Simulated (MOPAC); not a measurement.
**SeF6 (selenium hexafluoride): PM6**

We compute a structure relaxation of SeF6 (selenium hexafluoride). 

The results are computed with MOPAC 23.2.5.

7 further runs of the same task are left out: 7 set aside as unsound or not needed.

**The experiment to reproduce.**

From CRC Handbook of Chemistry and Physics, for the gas at 298.15 K: heat of formation -267 kcal/mol.

The results are compared with them further down.

### Step 1. The structure to begin with

SeF6 has 7 atoms, charge 0, and is taken as a singlet. SMILES: `F[Se](F)(F)(F)(F)F`. All atoms were displaced at random from a relaxed shape. The run starts from this shape.

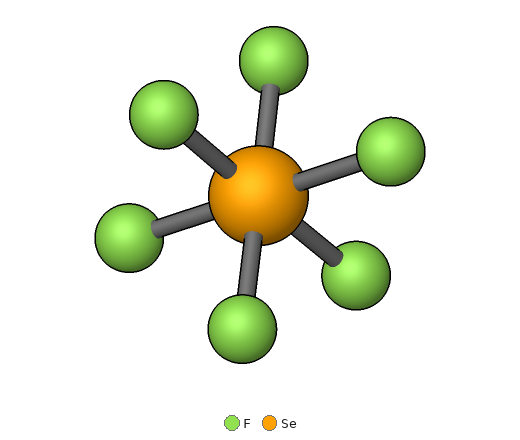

Viewed from a chosen angle; fluorine green, selenium orange.

### Step 2. A structure relaxation at PM6

f6se.mop

```
PM6 BONDS GNORM=0.05 GRADIENTS CHARGE=0 DISP CYCLES=300 AUX(PRECISION=6) THREADS=1
selenium hexafluoride
F[Se](F)(F)(F)(F)F
F     -0.518338    -1.617261    -0.287937
Se     0.001667     0.014939     0.002114
F      1.412204    -0.570218     0.763661
F     -0.820022    -0.020990     1.488712
F     -1.398375     0.593784    -0.783743
F      0.517870     1.597447     0.272563
F      0.815818     0.010126    -1.494178
```

Command:

```bash
mopac f6se.mop
```

f6se.out:

```text
MOPAC v23.2.5
PM6 CALCULATION RESULTS
[...]
 *  GNORM      - EXIT WHEN GRADIENT NORM DROPS BELOW 0.050
[...]
           Empirical Formula: F6 Se  =     7 atoms
      MOLECULAR POINT GROUP   :   Ci
[...]
 CYCLE:     1 TIME:   0.008 TIME LEFT:  2.00D  GRAD.:    44.187 HEAT: -255.3624
[...]
 CYCLE:    17 TIME:   0.008 TIME LEFT:  2.00D  GRAD.:     0.044 HEAT: -256.5580
[...]
     SCF FIELD WAS ACHIEVED
[...]
                              SUM =       -256.55799 KCAL/MOL = FINAL HEAT OF FORMATION
          TOTAL ENERGY            =      -2966.61484 EV
          ELECTRONIC ENERGY       =      -8220.37471 EV
          CORE-CORE REPULSION     =       5253.75987 EV
          COSMO AREA              =        116.33 SQUARE ANGSTROMS
          COSMO VOLUME            =        105.87 CUBIC ANGSTROMS
          GRADIENT NORM           =          0.04392          =       0.01660 PER ATOM
          IONIZATION POTENTIAL    =         12.230941 EV
          HOMO LUMO ENERGIES (EV) =        -12.231 -1.947
          NO. OF FILLED LEVELS    =         24
          MOLECULAR WEIGHT        =        192.9504         POINT GROUP:  Oh
[...]
                             CARTESIAN COORDINATES
   1    F       -0.502067136    -1.580173789    -0.283305760
   2   Se        0.001680852     0.002866683    -0.004558740
   3    F        1.393939346    -0.566314935     0.753766632
   4    F       -0.812840828    -0.009866877     1.469783404
   5    F       -1.382457204     0.587630730    -0.765797174
   6    F        0.504392350     1.584868543     0.281640571
   7    F        0.808162234     0.001355692    -1.483406217
           Empirical Formula: F6 Se  =     7 atoms
      MOLECULAR POINT GROUP   :   Oh
[...]
              NET ATOMIC CHARGES AND DIPOLE CONTRIBUTIONS
  ATOM NO.   TYPE          CHARGE      No. of ELECS.   s-Pop       p-Pop
    1          F          -0.468599        7.4686     1.97394     5.49466
    2         Se           2.811498        3.1885     1.11444     2.07406
    3          F          -0.468535        7.4685     1.97394     5.49459
    4          F          -0.468599        7.4686     1.97394     5.49466
    5          F          -0.468614        7.4686     1.97394     5.49468
    6          F          -0.468595        7.4686     1.97394     5.49466
    7          F          -0.468556        7.4686     1.97394     5.49461
 DIPOLE           X         Y         Z       TOTAL
 POINT-CHG.     0.003    -0.001    -0.000     0.003
 HYBRID         0.000     0.000     0.000     0.000
 SUM            0.003    -0.001    -0.000     0.003
[...]
 * JOB ENDED NORMALLY *
[...]
```

Wall time 0.06 s (1 thread of Arm Neoverse V1, shared host).

The path in brief:

```tsv
step	energy from the first frame kept (eV)	largest force (eV/Å)
0	0.0000	1.2089
1	-0.0335	1.1587
2	-0.0483	0.5009
3	-0.0507	0.1387
4	-0.0511	0.0840
5	-0.0514	0.0450
6	-0.0515	0.0212
7	-0.0517	0.0381
8	-0.0518	0.0207
9	-0.0518	0.0136
10	-0.0518	0.0085
11	-0.0518	0.0058
12	-0.0518	0.0042
13	-0.0518	0.0037
14	-0.0518	0.0023
15	-0.0518	0.0012
16	-0.0518	0.0010
```

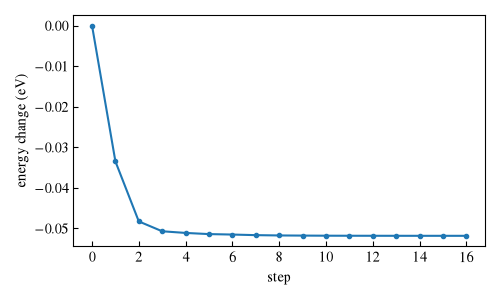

Energy along the run.

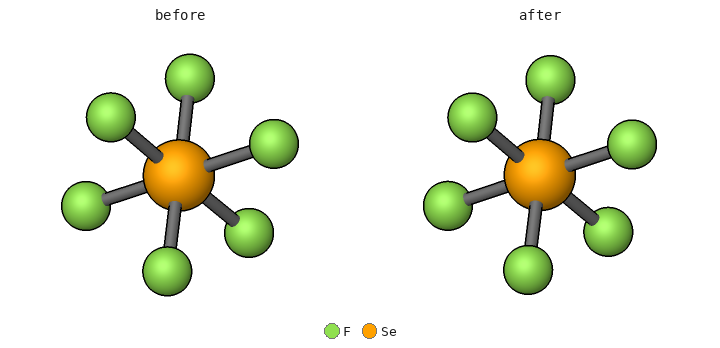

Before and after, at one scale.

After the run. Bond lengths: F1–Se2 1.684 Å, Se2–F3 1.684 Å, Se2–F4 1.684 Å, Se2–F5 1.684 Å, Se2–F6 1.684 Å, Se2–F7 1.684 Å. Some angles: F1–Se2–F3 90.2°, F1–Se2–F4 89.6°, F1–Se2–F5 90.3°, F1–Se2–F6 179.7°, F1–Se2–F7 89.8°, F3–Se2–F4 90.2°, F3–Se2–F5 179.4°, F3–Se2–F6 89.7°, F3–Se2–F7 90.0°, F4–Se2–F5 90.0°.

### Step 3. Summary of results

Level: PM6.

| quantity | value |
| --- | --- |
| total energy at the end | -109.02108 Eh |
| dipole moment | 0.00 D |
| HOMO energy | -12.23 eV |
| LUMO energy | -1.95 eV |
| HOMO–LUMO gap | 10.28 eV |
| heat of formation | -256.6 kcal/mol |

In words: At the final geometry: Bond lengths: F1–Se2 1.684 Å, Se2–F3 1.684 Å, Se2–F4 1.684 Å, Se2–F5 1.684 Å, Se2–F6 1.684 Å, Se2–F7 1.684 Å. Some angles: F1–Se2–F3 90.2°, F1–Se2–F4 89.6°, F1–Se2–F5 90.3°, F1–Se2–F6 179.7°, F1–Se2–F7 89.8°, F3–Se2–F4 90.2°, F3–Se2–F5 179.4°, F3–Se2–F6 89.7°, F3–Se2–F7 90.0°, F4–Se2–F5 90.0°. The optimisation took 16 steps and changed the energy by -0.052 eV. The measured heat of formation at 298 K is -267.0 kcal/mol (CRC Handbook of Chemistry and Physics); the method is off by +10.4 kcal/mol.
